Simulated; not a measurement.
# CaO (Lime, Fm-3m): zone-centre modes under pressure, part 3 of 3

Wanted: Grüneisen parameters and pressure coefficients of the modes of CaO (Lime, Fm-3m).

DFT PBE, scalar-relativistic, plane waves, PAW; PAW set soft_1.

So far, highest optical mode at the zone centre (no LO-TO term) (cm⁻¹): step 4 (zone-centre response at rest) 255; step 6 (volume ratio 1.06) 213.

## Step 8: Modes of this member: 0.9 times the volume at rest

The zone-centre modes follow for 0.9 times the volume at rest, with the response to a field.

File input.yaml:

```yaml
crystal:
  lattice:
    - [0.0, 2.3320454955, 2.3320454955]
    - [2.3320454955, 0.0, 2.3320454955]
    - [2.3320454955, 2.3320454955, 0.0]
  atoms:
    - { symbol: O, position: [0.5, 0.5, 0.5] }
    - { symbol: Ca, position: [0.0, 0.0, 0.0] }
kpoints:
  mp_grid: { grid: [8, 8, 8] }
hamiltonian:
  xc: pbe
  pseudopotentials: { kind: paw, paw: { folder: soft_1 } }
scf:
  occupations: { method: fixed }
output:
  eigenvalues: true
phonons:
  method: dfpt
  dielectric: true
  rigid_motions: translations
```

Launch:

```sh
> dft run input.yaml --threads 4 --pin off --max-ram 10240MiB --backend cpu --events-out ev --progress --plain --runs-dir out
```

Numbers of over 12 decimals in the logs are rounded to 6 here.

Output:

```text
[...]
Crystal: 2 atoms, lattice volume = 25.365 Å³
Basis set: ecut = 420 eV, 531 PW (Γ), exchange–correlation on 48×48×48 points (8 copies of the dense FFT grid, shifted against one another)
Bands: 12, of which v1, the nominal top of the filled ones, is band 8 counted from 1 (7 counted from 0)
Symmetry: 48 space group operations
k-points: 59 of 512 (irreducible under 8 space group operations, time reversal used)
[...]
optical modes at Γ + LO–TO along q̂ = [1.0000, 0.0000, 0.0000]:
      ω (cm⁻¹)  modes    IR ((D/Å)²/amu)
[...]
optical modes at Γ + LO–TO along q̂ = [0.0000, 1.0000, 0.0000]:
      ω (cm⁻¹)  modes    IR ((D/Å)²/amu)
        329.87      2            23.0538
        601.03      1            11.5269
  optical modes at Γ + LO–TO along q̂ = [0.0000, 0.0000, 1.0000]:
      ω (cm⁻¹)  modes    IR ((D/Å)²/amu)
        329.87      2            23.0538
        601.03      1            11.5269
[key lines of the parts left out:]
SCF converged after 9 iterations
Free energy (F): -2387.616876 eV
Fermi energy:    8.748393 eV
```

The job ended after 2.6 s (4 threads of Arm Neoverse V1, shared host; peak memory 0.35 GiB; 9.3 s of CPU time).

Numbers from this step:

* sum-rule residual before enforcement: 6.14e-5 eV/Å²
* miss of the charge sum rule: 3.88e-6 e
* highest optical mode at the zone centre (no LO-TO term): 329.9 cm⁻¹
* lowest optical zone-centre mode: 329.9 cm⁻¹
* mean high-frequency dielectric constant: 3.840
* largest Born charge (third of the trace): -2.390 e
* mean static dielectric constant: 12.75
* top of the zone-centre spectrum with the field: 601.0 cm⁻¹

Without the LO-TO term. Patterns of degenerate modes are one choice out of their space. Modes at Γ, with each element's share of the kinetic energy:

| mode | frequency (cm⁻¹) | symmetry | O % | Ca % |
| --- | --- | --- | --- | --- |
| 1 | 0.0 | acoustic | 29 | 71 |
| 2 | 0.0 | acoustic | 29 | 71 |
| 3 | 0.0 | acoustic | 29 | 71 |
| 4 | 329.9 | T1u | 71 | 29 |
| 5 | 329.9 | T1u | 71 | 29 |
| 6 | 329.9 | T1u | 71 | 29 |

Transverse modes. Infrared lines, with heights relative to the strongest:

```
position (cm⁻¹)  label  relative intensity
            330    T1u                 100
```

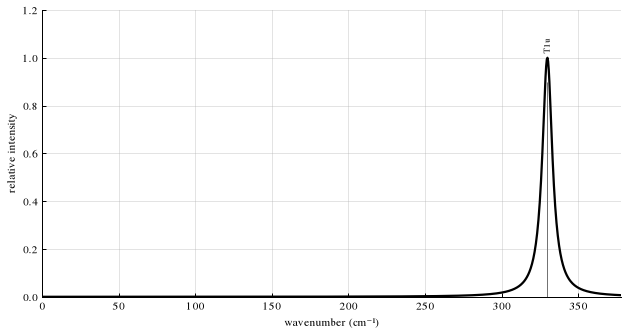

The infrared spectrum, broadened with Lorentzians of width 8 cm⁻¹; bars mark the lines.

The optical mode without the LO-TO term lies at 329.9 cm⁻¹.

For the highest optical mode at the zone centre (no LO-TO term), step 4 gave 255 cm⁻¹; this run, with volume ratio 0.9, gives 330 cm⁻¹ (+29 %).

## Step 9: The series together

The members are set side by side, also those not shown above.

Each row is one cell with its response, relaxed at fixed volume as far as symmetry leaves anything free; energies are extrapolated to zero smearing, and E0 is that at rest; shape and atoms are relaxed in each cell where symmetry leaves them free. State of the crystal along the series:

| volume ratio | V (Å³/atom) | pressure (GPa) | E - E0 (meV/atom) | gap on mesh (eV) | ε∞ | ε0 | largest Born charge in size, a third of the trace (e) | top mode with the field, highest of q along x, y and z (cm⁻¹) |
| --- | --- | --- | --- | --- | --- | --- | --- | --- |
| 0.9 | 12.68 | 13.95 | 55.84 | 3.611 | 3.84 | 12.75 | 2.39 | 601 |
| 0.92 | 12.96 | 10.53 | 34.34 | 3.626 | 3.825 | 13.35 | 2.381 | 587.1 |
| 0.94 | 13.25 | 7.452 | 18.59 | 3.637 | 3.812 | 14.03 | 2.372 | 573.8 |
| 0.96 | 13.53 | 4.694 | 7.976 | 3.646 | 3.801 | 14.82 | 2.365 | 561 |
| 0.98 | 13.81 | 2.219 | 1.911 | 3.653 | 3.794 | 15.72 | 2.358 | 548.6 |
| 0.99 | 13.95 | 1.078 | 0.429 | 3.656 | 3.79 | 16.22 | 2.355 | 542.6 |
| 1 | 14.09 | -0.005299 | 0 | 3.658 | 3.787 | 16.77 | 2.352 | 536.8 |
| 1.02 | 14.37 | -2.004 | 1.802 | 3.66 | 3.782 | 17.99 | 2.346 | 525.3 |
| 1.04 | 14.66 | -3.799 | 6.898 | 3.66 | 3.778 | 19.43 | 2.342 | 514.3 |
| 1.06 | 14.94 | -5.414 | 15.04 | 3.659 | 3.776 | 21.16 | 2.337 | 503.7 |

Without the LO-TO term; each mode is tracked from rest by its pattern, and modes that stay within 0.3 cm⁻¹ of each other stand once; shape and atoms are relaxed in each cell where symmetry leaves them free. Optical modes along the series:

```
V (Å³/atom)  mode 4 T1u (cm⁻¹)
      12.68              329.9
      12.96              314.3
      13.25              299.1
      13.53              284.2
      13.81              269.5
      13.95              262.3
      14.09              255.1
      14.37              240.9
      14.66              226.8
      14.94              212.8
```

From cubic fits (parabolas where under five rows exist) of ln ω and P against ln V through the rows within about 4 % of rest: γ = −d ln ω / d ln V and dω/dP = γ ω / B. Slopes at rest:

```csv
mode,fitted frequency at rest (cm⁻¹),Grüneisen parameter γ,dω/dP (cm⁻¹/GPa)
mode 4 T1u,255.1,2.81,6.8
longitudinal mode,536.7,1.08,5.52
```

## Step 10: Outcome

| Property | Result |
| --- | --- |
| members | 10 |
| highest optical mode at the zone centre (no LO-TO term), at rest | 255.1 cm⁻¹ |
| bulk modulus at rest | 105 GPa |
| mode 4 T1u, γ | 2.81 |
| longitudinal mode, γ | 1.08 |

The series spans -5.4 to 14.0 GPa, and the slope at rest gives a bulk modulus of 105 GPa. The transverse optical mode has γ = 2.81 and moves by 6.8 cm⁻¹ for each GPa, the longitudinal one has γ = 1.08 and moves by 5.5. ε∞ is 3.79 at rest, with d ln ε∞ / d ln V = -0.08. One k mesh and one cutoff serve the ground states and modes of all volumes; the field response picks its own mesh. These are harmonic frequencies at zero temperature: anharmonic shifts, linewidths and thermal expansion are left out. Only the zone centre was solved, so an instability at another wavevector cannot show here.

[Logs are printed without paths, hosts, clocks, repeated set-up lines and the standing remarks that a program may print on its own settings, such as how far it seeks lower states.]

[Hosts, paths, dates, database ids (printed as entryN), source tags and the programs' standing remarks are cut or masked in the printed files.]
